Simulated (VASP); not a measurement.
# CdS: density of states

Greenockite (CdS) (space group P6₃mc, No. 186), a = 4.160 Å and c = 6.772 Å. An r²SCAN calculation by VASP (8 × 8 × 4 k-points). The cell was relaxed with r²SCAN. Zero is the top of the valence band.

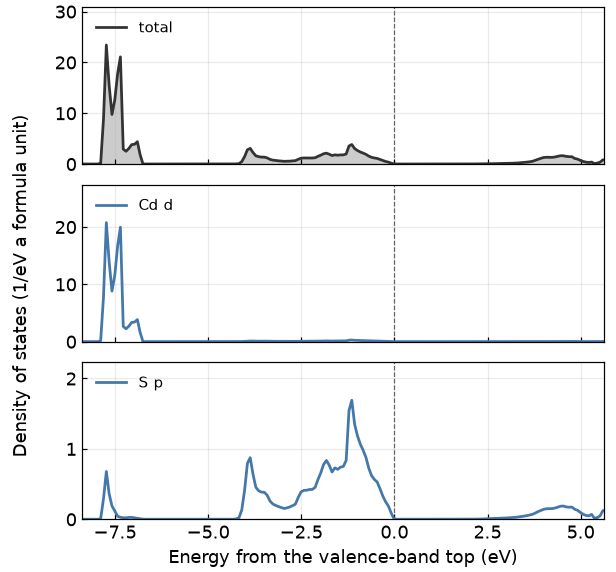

On the mesh of the run the filled and the empty states are 1.62 eV apart. The filled states reach without a break from zero down to about −4.1 eV and hold 6 electrons a formula unit; taken together they are mainly S p (about 40 %). Below them, between −7.9 and −6.8 eV, lie states for 10 electrons: almost all Cd d. r²SCAN puts such filled d levels too high, by one to three eV. The run's other about 2.1 electrons a formula unit lie deeper. Gaps from r²SCAN tend to fall short of measured ones. Just above the gap the states are so sparse that the curve seems empty up to about 3.2 eV. The curves by orbital and the shares of the total count only what lies inside spheres round the atoms; the rest lies between them.

Cost of the run (VASP, SCF and DOS, r2SCAN, CdS, 4 atoms, k-mesh 8×8×4, cutoff 400 eV): 32 s of wall time on 4 MPI ranks of Intel Xeon 6975P-C (Granite Rapids), shared host.
